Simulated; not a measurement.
# Where the states of BaZrO₃ lie

BaZrO₃ in the tetragonal space group I4/mcm; a = 5.954 Å and c = 8.428 Å. An r²SCAN calculation by the program (a plane-wave cutoff of 500 eV and 6 × 6 × 6 k-points); the density of states was taken on 8 × 8 × 8 k-points. Zero is the top of the valence band. Much of the empty weight without a curve is what the projection leaves unassigned; part of that should be Ba 5d, which it lacks.

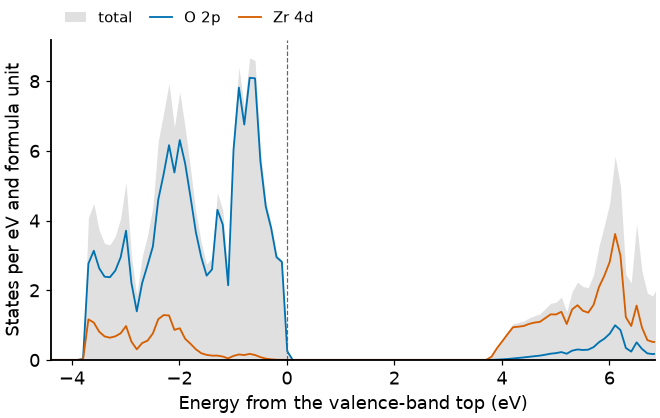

**Where in the plot is the highest peak of filled states, and what makes it?** Near −0.7 eV; almost purely O 2p (94 %).

**How wide is the gap?** About 3.7 eV.

**What are the lowest empty states made of?** Mainly Zr 4d (83 %), counted over 1.5 eV from the edge.

**What are the highest filled states made of?** Nearly all O 2p (94 %), counted over the uppermost 1 eV.

r²SCAN as a rule gives too small a gap. This is not the usual form of BaZrO₃, which has the space group Pm3̄m.

Measured cost: 17 s on 4 threads of AMD EPYC 9R14 (Zen 4), shared host (SCF, states at listed k-points, bands and DOS, r2SCAN, BaZrO3, 10 atoms, k-mesh 6×6×6, cutoff 500 eV, dense mesh 8×8×8).
